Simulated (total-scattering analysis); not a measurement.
# Cu₃Au-type Cu₃Pt from 100 to 2160 K: peaks of G(r) and thermal motion

500 atoms of Cu₃Au-type Cu₃Pt were heated step by step at zero pressure. The method: classical molecular dynamics, EAM universal-3 functions (Foiles, Baskes and Daw, Phys. Rev. B 33, 7983 (1986)). On the left stands the X-ray G(r) at four temperatures, each an average over 5.2 ps, on the right the mean square displacement along one direction.

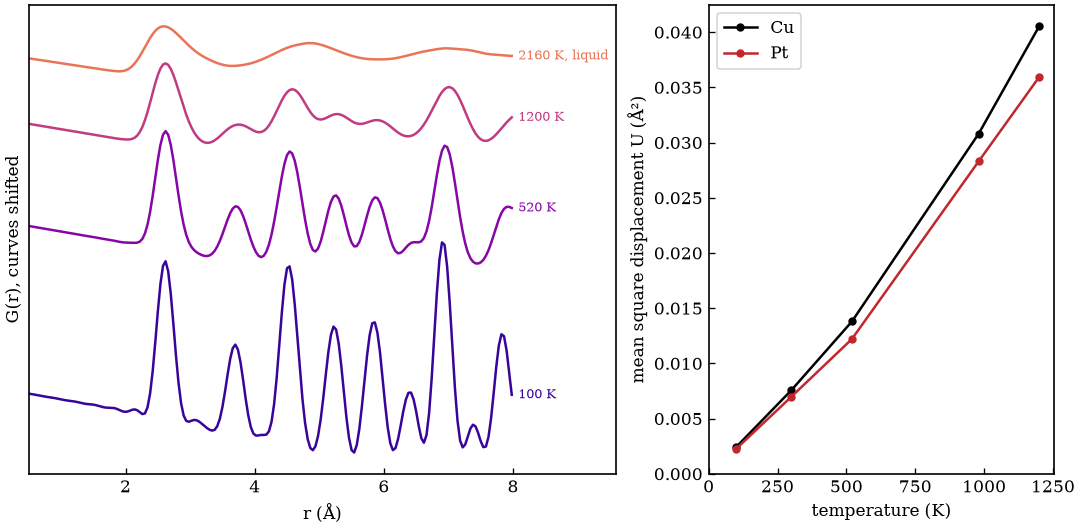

The peaks of G(r) are the distances between atoms; small ripples between them can come from the limited range of Q. Heating makes them wider and lower, since every atom swings further: U of Cu grows from 0.0076 Å² at 300 K to 0.041 Å² at 1200 K. Over that range T rises 4.0-fold and U between 5.2-fold (Pt) and 5.4-fold (Cu), more than in proportion, since the vibrations aren't quite harmonic. The motion is classical, so U goes to zero with the temperature; real atoms keep their zero-point motion. The crystal still holds at 1200 K, and the run at 2160 K is liquid. The melting point can't be read off from that: a small perfect crystal without a surface overheats, so it may even lie below 1200 K.

Values given without a source come from calculations.

The run (LAMMPS, dynamics of 29022 steps in all, Cu3Pt, 500 atoms) took 24 s on 1 thread of AMD EPYC 7R43 (Zen 3), shared host.
